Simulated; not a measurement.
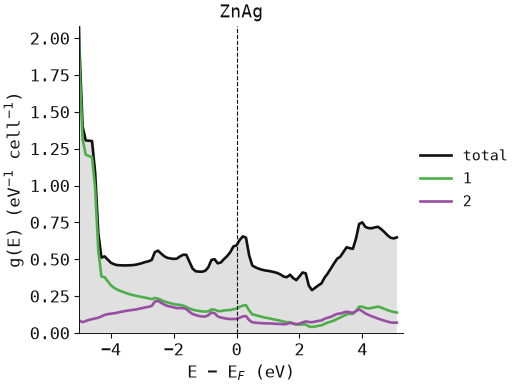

Density of states. Energies are counted from the Fermi level. The partial curves are projected on Löwdin-orthogonalised atomic shells; they sum to less than the total at higher energies, where shells without a projector contribute.

Calculation on ZnAg, space group Cm (No. 8), 2 atoms in the cell.

Method: DFT HSE06, scalar-relativistic, plane waves, PAW, no spin polarisation, 10×10×6 k mesh, Gaussian smearing of 0.1 eV.

### Assign each number in the legend. The candidates: Ag, Zn.

1 is Ag; 2 is Zn.

### What is the density of states at the Fermi level?

It is a metal. The density of states at the Fermi level is about 0.6 per eV and cell (mean within 0.25 eV), or 0.3 per atom.

Run time: the HSE06 single point behind this (2 atoms in its input) needed 22 min of wall time on 2 threads of Arm Neoverse N1. The host was shared with other jobs. The program was a development build.
